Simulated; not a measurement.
## Al₅Cu₆: single-point calculation

- system: Al₅Cu₆ (slab, 11 atoms in the cell)
- method: DFT, PBE, plane waves, PAW, no spin polarisation

The structure derives from an entry of the Crystallography Open Database.

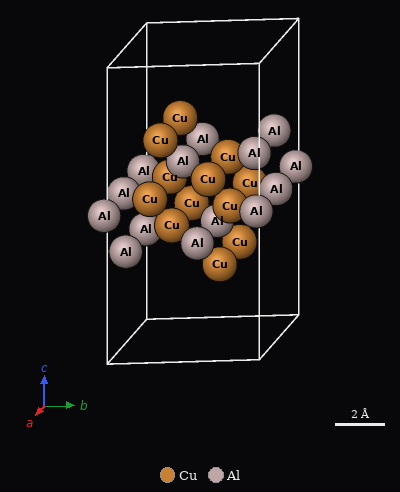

*The input geometry (spheres-only view of the 2 × 1 repeat of the cell, with the vacuum cut short, seen slightly off an axis).*

The input:
```yaml
crystal:
  lattice:
    - [4.1032876229, 0.0, 0.0]
    - [-2.0516438115, 6.0480067549, 0.0]
    - [0.0, 0.0, 20.6827293614]
  atoms:
    - { symbol: Cu, position: [0.3263058183, 0.6526116366, 0.3626213866] }
    - { symbol: Al, position: [0.5307163386, 0.0614326771, 0.4036803908] }
    - { symbol: Al, position: [0.7822794376, 0.5645588751, 0.428110657] }
    - { symbol: Cu, position: [0.1580427308, 0.3160854617, 0.4383093426] }
    - { symbol: Cu, position: [0.3628535584, 0.7257071167, 0.4851888758] }
    - { symbol: Al, position: [0.9894587275, 0.9789174549, 0.5] }
    - { symbol: Cu, position: [0.6160638966, 0.2321277931, 0.5148111242] }
    - { symbol: Cu, position: [0.8208747241, 0.6417494481, 0.5616906574] }
    - { symbol: Al, position: [0.1966380173, 0.3932760347, 0.571889343] }
    - { symbol: Al, position: [0.4482011164, 0.8964022327, 0.5963196092] }
    - { symbol: Cu, position: [0.6526116366, 0.3052232732, 0.6373786134] }
basis:
  ecutwfc: "22.0 Ry"
kpoints:
  mp_grid: { grid: [9, 6, 1] }
hamiltonian:
  xc: pbe
scf:
  occupations: { method: gaussian, width: 0.1 }
  convergence: { dr2_threshold: 1.0e-06 }
  mixing: { preconditioner: resta }
output:
  forces: true
  eigenvalues: true
  stress: true
efield:
  axis: 3
  dipole_correction: true
  ramp_width: 0.04
```

Machine: 1 thread of AMD EPYC (Zen 3), 192 GiB of memory available, shared host.

Launch command:
```bash
dft run input.yaml --threads 1 --pin off --max-ram 2560MiB --backend cpu --events-out ev --progress --plain --runs-dir out
```

Log:
```
Warning: basis.ecutwfc = 299.325248705868 eV is below the records' recommended 420 eV, and the density's cutoff is lower with it unless basis.ecutrho_ratio is high enough to keep the records' density cutoff: compare with a run at a higher cutoff
Warning: crystal.symmetry: narrowed to the stabiliser of the k-point mesh — unitary ops 2 → 1; excluded 1 operation that carries a point of the 9×6×1 mesh (shift [0, 0, 0]) off the mesh (the run samples exactly the mesh kpoints.mp_grid names, as under crystal.symmetry.detect: false, and its converged state has the mesh's symmetry, not the crystal's; ε∞, the Born charges and the force constants of a linear response (`dielectric:` by the response, `phonons.method: dfpt`) are averaged over those of the crystal's operations that the state keeps within a tolerance, where `mesh_tensors`, `unaveraged_element` or `gamma_mean_max_change_ev_ang2` stands beside them; a row that `dielectric.field_direction` solves alone is averaged likewise, with nothing beside; a Γ-centred mesh of equal divisions is mapped onto itself by every operation and keeps the whole group, as does a half-shifted one under kpoints.further_shifts: images)
Warning: scf.convergence.dr2_threshold = 1e-6 eV is looser than this run's default, which is 1e-7 eV or tighter. The error in the forces grows as the threshold's square root, so leave the key out unless less accurate forces are enough
Warning: output.stress: scf.convergence.dr2_threshold = 1e-6 eV is looser than the 1.1e-9 eV advised for a printed stress (1e-10 eV for each atom of the cell: 11). What an SCF threshold leaves in a stress goes as its square root, and in the free energy as the threshold itself, and one threshold admits the most on a small cell: of the crystals measured, under no hybrid functional and no lock of the moments, on runs that ended without the residual-converged pass, on stresses that held no estimate of that error, the worst erred by over 100 MPa in a component at 1e-7 eV an atom and by under 5 at 1e-10. Set scf.convergence.dr2_threshold to 1.1e-9 eV or tighter. The threshold is an SCF's pass mark: one that does not reach it within its budget of iterations ends unconverged, or closes short of it on a stop that the run arms, and scf.convergence.dr2_threshold's page says what that costs each kind of run
Engine: dft, x86_64-unknown-linux-gnu
Pseudopotentials: kind: paw
Pseudopotential: Cu, paw, valence charge 19, recommended cutoff 420 eV (normal), Cu.paw
Pseudopotential: Al, paw, valence charge 3, recommended cutoff 420 eV (normal), Al.paw
Functional definition: PBE
  parameter kappa = 0.804
  parameter beta = 0.06672455060314922
  exchange = pbe_x(kappa = kappa, mu = beta*pi^2/3)
  correlation = pbe_c(beta = beta)
Crystal: 11 atoms, lattice volume = 513.277 Å³
Basis set: ecut = 299.325248705868 eV, 5999 PW (Γ), exchange–correlation on 48×80×240 points (8 copies of the dense FFT grid, shifted against one another)
Bands: 78, of which v1, the nominal top of the filled ones, is band 65 counted from 1 (64 counted from 0)
Symmetry: 1 space group operations
k-points: 28 of 54 (time reversal used)
Non-local potential: Cu, projectors of the file, l = 0: 3, l = 1: 2, l = 2: 3, l = 3: 1
Non-local potential: Al, projectors of the file, l = 0: 2, l = 1: 2, l = 2: 1
PAW form: soft (Blöchl's): semilocal exchange-correlation on the pseudo side does not see the compensation charge
PAW one-centre angular grid: Cu, 590 points (default); XC on 64 Gauss nodes
PAW one-centre angular grid: Al, 110 points (default); XC on 64 Gauss nodes
Initial density: superposition of atomic densities (neutral atoms: chi_scale 0, normalization atom), corrected by the library's trained network
Initial wavefunctions: pseudopotential atomic-orbital guess
Functional: x = pbe(κ = 0.804, μ = 0.2195149727645171), c = pbe(β = 0.06672455060314922)
SCF iter   1: F=—  HF=-42433.965964 eV  |F-HF|=—  |Δ(HF+E_count)|=         —  Δρ=2.26e-3  dr2=6.81e-2  ethr=1.77e-3  p=0.000 e·Å  D=3.54e-14 V/Å  ΔV_dip=-0.00 eV  dr2_dipole=1.08e-9  V_vac-E_F(+/−)=4.22/4.22 eV  ⟨swp⟩=10.1  Hψ=10009  notcnv=0  defer=24
efield: sawtooth ramp at fractional position 0.9800 (placed from the atoms, in the widest stretch of the axis that holds none; the zero of the levels goes with the place), width 0.0400; the density the first Hamiltonian is built on has a dipole p = 0.000 e·Å; the dipole correction subtracts the counter field D = 3.54e-14 V/Å, which shifts the + side's vacuum level by -0.00 eV against the − side's; the planar-averaged density in the ramp window peaks in size at 4.7e-5 e/Å³
preconditioner: resta → none: no Penn estimate of ε∞ (the spectrum reads as a metal's), so the residual is mixed unfiltered; type scf.mixing.eps_inf to filter at a value of your own  [metal: Δε(μ)=0.016 eV  Ē_g=6.458 eV  σ=0.100 eV  W_gap=0.09  ℏωp=14.8 eV]
SCF iter   2: F=—  HF=-42434.048356 eV  |F-HF|=—  |Δ(HF+E_count)|=   8.24e-2  Δρ=1.48e-2  dr2=1.17e0  ethr=5.28e-5  p=-0.000 e·Å  D=-1.38e-5 V/Å  ΔV_dip=0.00 eV  dr2_dipole=1.02e-6  V_vac-E_F(+/−)=4.56/4.56 eV  ⟨swp⟩=3.0  Hψ=5444  notcnv=0  defer=195  κ⁻¹=1.0e0(r=1)
SCF iter   3: F=—  HF=-42433.943091 eV  |F-HF|=—  |Δ(HF+E_count)|=   1.05e-1  Δρ=9.15e-3  dr2=3.55e-1  ethr=5.28e-5  p=0.000 e·Å  D=4.64e-5 V/Å  ΔV_dip=-0.00 eV  dr2_dipole=1.35e-6  V_vac-E_F(+/−)=4.42/4.42 eV  ⟨swp⟩=2.0  Hψ=3257  notcnv=0  defer=195  κ⁻¹=4.8e-3(r=2)
SCF iter   4: F=—  HF=-42433.938325 eV  |F-HF|=—  |Δ(HF+E_count)|=   4.77e-3  Δρ=8.46e-3  dr2=3.21e-1  ethr=5.28e-5  p=-0.000 e·Å  D=-7.52e-5 V/Å  ΔV_dip=0.00 eV  dr2_dipole=8.43e-6  V_vac-E_F(+/−)=4.42/4.42 eV  ⟨swp⟩=1.0  Hψ=2266  notcnv=0  defer=195  κ⁻¹=6.5e-4(r=3)
SCF iter   5: F=—  HF=-42433.912564 eV  |F-HF|=—  |Δ(HF+E_count)|=   2.58e-2  Δρ=3.40e-3  dr2=1.34e-1  ethr=5.28e-5  p=0.017 e·Å  D=6.09e-3 V/Å  ΔV_dip=-0.13 eV  dr2_dipole=4.31e-2  V_vac-E_F(+/−)=4.24/4.37 eV  ⟨swp⟩=2.0  Hψ=3146  notcnv=0  defer=195  κ⁻¹=5.9e-4(r=4)
SCF iter   6: F=—  HF=-42433.907326 eV  |F-HF|=—  |Δ(HF+E_count)|=   5.24e-3  Δρ=2.78e-3  dr2=4.34e-2  ethr=5.28e-5  p=-0.007 e·Å  D=-2.62e-3 V/Å  ΔV_dip=0.05 eV  dr2_dipole=7.96e-3  V_vac-E_F(+/−)=4.32/4.27 eV  ⟨swp⟩=1.5  Hψ=2298  notcnv=0  defer=193  κ⁻¹=4.7e-4(r=5)
SCF iter   7: F=—  HF=-42433.903559 eV  |F-HF|=—  |Δ(HF+E_count)|=   3.77e-3  Δρ=3.68e-4  dr2=5.38e-4  ethr=3.36e-5  p=0.000 e·Å  D=6.54e-5 V/Å  ΔV_dip=-0.00 eV  dr2_dipole=6.12e-6  V_vac-E_F(+/−)=4.28/4.28 eV  ⟨swp⟩=2.3  Hψ=2712  notcnv=0  defer=193  κ⁻¹=4.2e-5(r=6)
SCF iter   8: F=—  HF=-42433.903454 eV  |F-HF|=—  |Δ(HF+E_count)|=   1.05e-4  Δρ=2.12e-4  dr2=1.35e-4  ethr=4.17e-7  p=-0.000 e·Å  D=-2.93e-5 V/Å  ΔV_dip=0.00 eV  dr2_dipole=1.91e-7  V_vac-E_F(+/−)=4.28/4.28 eV  ⟨swp⟩=2.8  Hψ=3705  notcnv=0  defer=193  κ⁻¹=3.5e-5(r=7)
SCF iter   9: F=—  HF=-42433.903450 eV  |F-HF|=—  |Δ(HF+E_count)|=   4.32e-6  Δρ=1.06e-4  dr2=5.47e-5  ethr=1.05e-7  p=0.000 e·Å  D=7.36e-6 V/Å  ΔV_dip=-0.00 eV  dr2_dipole=4.15e-8  V_vac-E_F(+/−)=4.28/4.28 eV  ⟨swp⟩=2.0  Hψ=3041  notcnv=0  defer=193  κ⁻¹=3.3e-5(r=8)
SCF iter  10: F=—  HF=-42433.903443 eV  |F-HF|=—  |Δ(HF+E_count)|=   6.59e-6  Δρ=4.55e-5  dr2=1.04e-5  ethr=4.24e-8  p=-0.000 e·Å  D=-1.45e-6 V/Å  ΔV_dip=0.00 eV  dr2_dipole=2.62e-9  V_vac-E_F(+/−)=4.28/4.28 eV  ⟨swp⟩=2.0  Hψ=3008  notcnv=0  defer=193  κ⁻¹=1.1e-5(r=8)
SCF iter  11: F=—  HF=-42433.903445 eV  |F-HF|=—  |Δ(HF+E_count)|=   1.67e-6  Δρ=8.77e-5  dr2=2.42e-5  ethr=8.06e-9  p=-0.000 e·Å  D=-2.72e-6 V/Å  ΔV_dip=0.00 eV  dr2_dipole=3.01e-9  V_vac-E_F(+/−)=4.28/4.28 eV  ⟨swp⟩=2.4  Hψ=3336  notcnv=0  defer=193  κ⁻¹=8.5e-6(r=8)
SCF iter  12: F=-42433.903442 eV  HF=-42433.903443 eV  |F-HF|=4.87e-7  |Δ(HF+E_count)|=   2.41e-6  Δρ=1.31e-5  dr2=6.38e-7  ethr=7.75e-10  p=0.000 e·Å  D=3.91e-6 V/Å  ΔV_dip=-0.00 eV  dr2_dipole=2.23e-11  V_vac-E_F(+/−)=4.28/4.28 eV  ⟨swp⟩=16.5  Hψ=11733  notcnv=0
WARN: efield: at this solve's end the planar-averaged density reaches 4.24e-5 e/Å³ inside the ramp window [0.9317, 0.0683] (bound 1e-5 e/Å³), and -3.92e-5 e/Å³ on another of its planes; by the running means of the window's planes the mean density over a ramp is at most 1.07e-5 e/Å³, which is held to the bound (the quickstart, § The vacuum guard, A window that rings); the window's nearer edge stands 6.09 Å from this solve's nearest atom along the axis. Its work functions, free energy, forces, stress, dipole, levels and responses can be off, and this figure does not tell by how much. A short vacuum, a low `basis.ecutwfc` or `basis.ecutrho_ratio` and negative occupations (`scf.occupations.method`) can put density there. See the manual's quickstart, § The vacuum guard
SCF 1 converged in 12 iterations: F = -42433.903442 eV  dr2 = 6.38e-7
  greatest PAW one-centre occupation: 1.000 electrons in one spin orbital (limit 2), on the Cu atom at site 10 (counted from 0), in its partial waves of l = 0
```

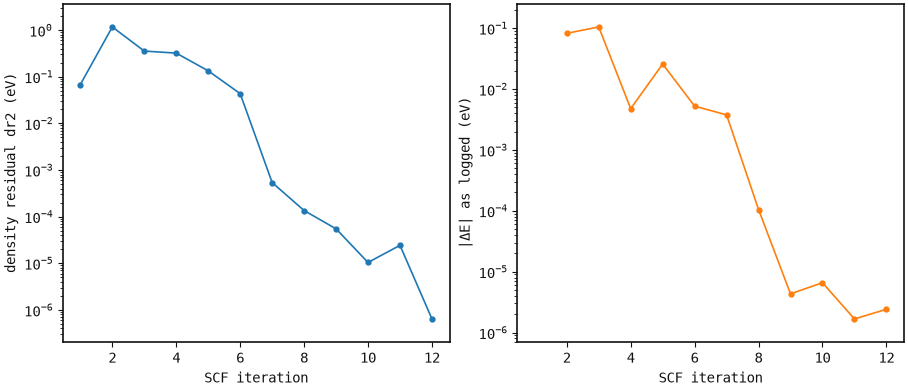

*Convergence of the self-consistent field: density residual dr2 and size of the energy change against the SCF iteration.*

The residual falls unevenly and jumps up by a factor of two or more 2 times on the way down.

```
SCF converged after 12 iterations
Stability not checked: this state was not tested for a lower state beside it, because the mixer in use, unlike msr1, does not test its closes by its own steps (another_mixer; see scf.mixing.algorithm and scf.lower_state_search)
Free energy (F): -42433.903442 eV
Harris-Foulkes:  -42433.903443 eV  (|F-HF|=4.87e-7)
Internal energy: -42433.874116 eV  (E = F + TS)
E sigma→0 (E₀):  -42433.888779 eV
Entropy (-TS):   -0.029326 eV (-2.666 meV/atom)
Fermi energy:    0.653192 eV
Dipole field:    D = 0.000008 V/Å  (p = 0.000022 e·Å, saw-weighted, corrected)
Work function:   Φ+ = 4.2832 eV   Φ− = 4.2834 eV
Levels:          The Fermi level and band energies are counted from a zero that moves with the ramp; work functions are not
Vacuum region:   at the solve's end the planar-averaged density reaches 4.24e-5 e/Å³ inside the ramp window [0.9317, 0.0683] (bound 1e-5 e/Å³), and -3.92e-5 e/Å³ on another of its planes; by the running means of the window's planes the mean density over a ramp is at most 1.07e-5 e/Å³, which is held to the bound (the quickstart, § The vacuum guard, A window that rings)
--- Per-component energies (eV) ---
  E_band       = -4103.920538
  E_kinetic    = 1905.946268
  E_local      = -136457.938429  (includes V_loc(G=0)·N_el)
  E_nonlocal   = 2467.803559
  E_hartree    = 65838.130886
  E_xc         = -726.928750
  E_vxc        = -825.799140  (∫ρ·V_xc dr)
  E_paw        = -12383.172807  (= ΣΔE_a)
  E_vpaw       = -2870.333919  (= ΣTr[D̂ρ^β])
  E_aug_tail   = -0.029442  (compensation charges beyond the density's cutoff)
  E_efield     = 0.000000  (sawtooth field / dipole correction)
  E_vefield    = 0.000000  (∫n·V_field dr)
  E_ewald      = 36922.314598
  E_smearing   = -0.029326  (= −TS)
  E_closure    = -0.000000  (closes the sum)
  Σ components = -42433.903442   (vs F -42433.903442, Δ=0.00e0)
--- Forces (eV/Å), atoms counted from 1 ---
  atom   1  Cu    -0.00849115     0.35934059     0.44793968
  atom   2  Al    -0.01080575    -0.10750347    -0.43963964
  atom   3  Al     0.00979197    -0.09867191    -0.21368556
  atom   4  Cu     0.00667680     0.16781053    -0.22036683
  atom   5  Cu    -0.00184309    -0.04581308    -0.03045906
  atom   6  Al     0.00000018    -0.00000977     0.00004126
  atom   7  Cu     0.00184348     0.04581037     0.03048418
  atom   8  Cu    -0.00667610    -0.16777364     0.22033899
  atom   9  Al    -0.00979133     0.09867106     0.21372091
  atom  10  Al     0.01080443     0.10752853     0.43963807
  atom  11  Cu     0.00849102    -0.35939054    -0.44817998
  max |Σ_I F_I| component: 1.68e-4 eV/Å
--- Stress (GPa, compression-positive) ---
       -0.434446       0.072745       0.014573
        0.072745      -0.922468      -0.537334
        0.014573      -0.537334       0.137854
  P = ⅓ Tr σ = -0.4064 GPa (-4.064 kbar)
--- Band table (eV; the first three rows and the last of 28) ---
  k-point 0: bands = ["-112.9369", "-112.9362", "-112.7436", "-112.7433", "-111.9392", "-111.9388", "-70.3210", "-70.3206", "-70.2991", "-70.2967", "-70.2549", "-70.2536", "-70.1512", "-70.1508", "-70.1298", "-70.1295", "-70.0057", "-70.0054", "-69.3492", "-69.3488", "-69.3090", "-69.3084", "-69.2860", "-69.2851", "-9.3508", "-6.9229", "-5.7501", "-5.5287", "-4.4453", "-4.4275", "-4.0897", "-3.9303", "-3.8835", "-3.6970", "-3.6827", "-3.5641", "-3.3802", "-3.2907", "-3.2478", "-3.1412", "-2.9790", "-2.8688", "-2.7320", "-2.6956", "-2.6413", "-2.6113", "-2.5929", "-2.5877", "-2.5113", "-2.4734", "-2.2106", "-2.1359", "-2.0225", "-1.9617", "-1.9472", "-1.9391", "-1.9077", "-1.8697", "-1.6020", "-1.1216", "-0.8350", "0.1028", "0.6028", "0.6517", "1.0813", "1.3082", "2.2445", "2.4241", "2.9450", "3.0625", "3.2298", "3.3211", "4.3620", "4.5151", "4.7683", "4.8820", "4.9537", "5.8735"]
  k-point 1: bands = ["-112.9373", "-112.9364", "-112.7440", "-112.7436", "-111.9397", "-111.9390", "-70.3211", "-70.3205", "-70.2994", "-70.2972", "-70.2553", "-70.2539", "-70.1519", "-70.1510", "-70.1299", "-70.1296", "-70.0059", "-70.0056", "-69.3494", "-69.3487", "-69.3094", "-69.3086", "-69.2862", "-69.2857", "-9.2376", "-6.8271", "-6.6542", "-4.9406", "-4.6276", "-4.2898", "-4.0812", "-3.9531", "-3.8840", "-3.6925", "-3.6345", "-3.5277", "-3.3571", "-3.3525", "-3.2276", "-3.0581", "-2.9577", "-2.8657", "-2.7381", "-2.7060", "-2.6581", "-2.6090", "-2.5985", "-2.5966", "-2.5327", "-2.4092", "-2.2347", "-2.0739", "-2.0153", "-2.0045", "-1.9829", "-1.9485", "-1.9073", "-1.8694", "-1.4574", "-1.3290", "-0.0785", "-0.0546", "0.0375", "0.2237", "1.4874", "2.0964", "2.1759", "2.5031", "2.5919", "3.1345", "3.3825", "3.8636", "4.2180", "4.5102", "4.7327", "4.9144", "5.2027", "5.5420"]
  k-point 2: bands = ["-112.9373", "-112.9369", "-112.7443", "-112.7437", "-111.9398", "-111.9393", "-70.3216", "-70.3208", "-70.2990", "-70.2978", "-70.2548", "-70.2543", "-70.1525", "-70.1515", "-70.1304", "-70.1300", "-70.0055", "-70.0052", "-69.3497", "-69.3492", "-69.3093", "-69.3087", "-69.2864", "-69.2859", "-8.9022", "-7.5731", "-6.5527", "-5.4360", "-4.4083", "-4.1035", "-4.0342", "-3.9956", "-3.7967", "-3.6702", "-3.5885", "-3.5036", "-3.4328", "-3.3272", "-3.0955", "-2.9993", "-2.9041", "-2.8626", "-2.7466", "-2.6955", "-2.6833", "-2.6472", "-2.6229", "-2.5573", "-2.4625", "-2.3356", "-2.2779", "-2.1242", "-2.0337", "-2.0030", "-1.9475", "-1.9442", "-1.9100", "-1.8608", "-1.4893", "-0.8223", "-0.6007", "-0.5022", "0.4006", "1.1655", "1.5624", "2.0434", "2.1920", "2.5797", "2.8200", "3.3413", "3.6600", "3.9742", "4.3934", "4.5940", "4.6819", "4.9081", "5.0928", "5.1544"]
  k-point 27: bands = ["-112.9371", "-112.9365", "-112.7439", "-112.7435", "-111.9395", "-111.9391", "-70.3207", "-70.3205", "-70.2991", "-70.2978", "-70.2551", "-70.2548", "-70.1521", "-70.1516", "-70.1299", "-70.1293", "-70.0055", "-70.0052", "-69.3492", "-69.3488", "-69.3092", "-69.3087", "-69.2864", "-69.2859", "-7.6216", "-6.1090", "-5.7605", "-5.3548", "-5.0862", "-4.7564", "-4.2553", "-3.9438", "-3.7446", "-3.6831", "-3.5739", "-3.4825", "-3.4465", "-3.3720", "-3.0832", "-3.0329", "-2.9863", "-2.9722", "-2.7945", "-2.7660", "-2.6168", "-2.5978", "-2.5373", "-2.5267", "-2.4352", "-2.3132", "-2.2120", "-2.1290", "-2.1189", "-2.0395", "-1.9967", "-1.9722", "-1.9416", "-1.8912", "-1.8736", "-1.8366", "-1.3151", "-1.0944", "-0.6214", "-0.2044", "0.3552", "0.4387", "0.7635", "1.4151", "2.5763", "3.0405", "3.3114", "3.8919", "4.1781", "4.3651", "4.8316", "5.0727", "5.5691", "5.9944"]
```

Key numbers:

- outcome: converged
- electrons treated: 129
- free energy: −42433.9034 eV
- Fermi energy: 0.653 eV
- gap on the k-point mesh: none (metallic)
- largest force (length of the vector): 0.575 eV/Å
- wall time: 70 s
- peak memory: 0.81 GiB

Remarks:

Settings chosen away from the usual ones: scf.convergence.dr2_threshold set to 1e-06; scf.mixing.preconditioner set to resta; basis.ecutwfc set to 22.0 Ry (from 420). These settings are looser than, or depart from, a standard set-up, so the numbers are not reference values for this system. The program warns: the cutoff is below the recommended one; the SCF threshold is loose for the printed forces; the SCF threshold is looser than advised for the printed stress; the k-point mesh lowers the symmetry that the run can use; the density in the vacuum is higher than it should be, so vacuum levels may be off.
